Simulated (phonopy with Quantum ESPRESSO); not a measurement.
# Vibrational modes of SiS₂

SiS₂, tetragonal, space group I4̄2d (No. 122); a = 5.371 Å and c = 8.618 Å. Drawn are two of the zone-centre modes. The arrows give direction and relative size of each atom's displacement. Modes computed with LDA in Quantum ESPRESSO and phonopy from the forces in 1 × 1 × 1 supercells with displaced atoms (6 × 6 × 6 k-points for the unit cell).

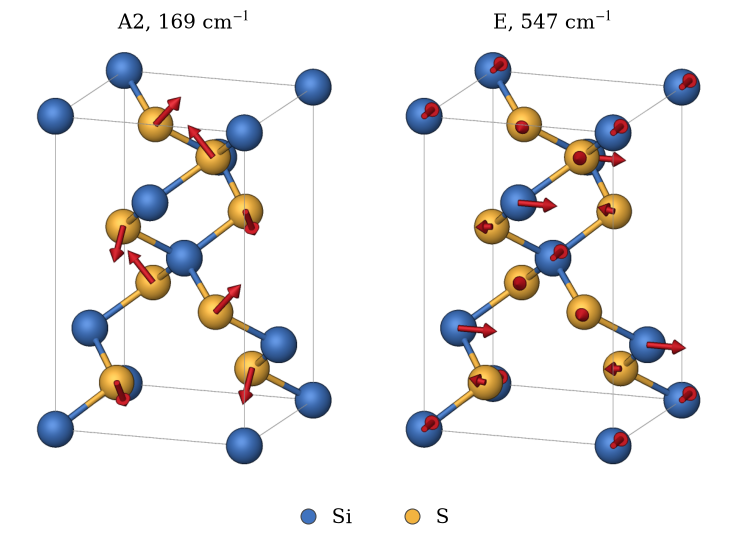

- The A2 mode at 169 cm⁻¹: only S atoms move.
- The E mode at 547 cm⁻¹ is twofold, so the motion can also point elsewhere; in it Si has 67 % of the kinetic energy.

The run (Quantum ESPRESSO, forces on displaced supercells, LDA, SiS2, 6 atoms, k-mesh 6×6×6, supercell 1×1×1) took 4.8 min on 4 threads of Intel Xeon Platinum 8375C at 2.90GHz (Ice Lake), shared host.

[This study's Quantum ESPRESSO runs used version 7.5.]
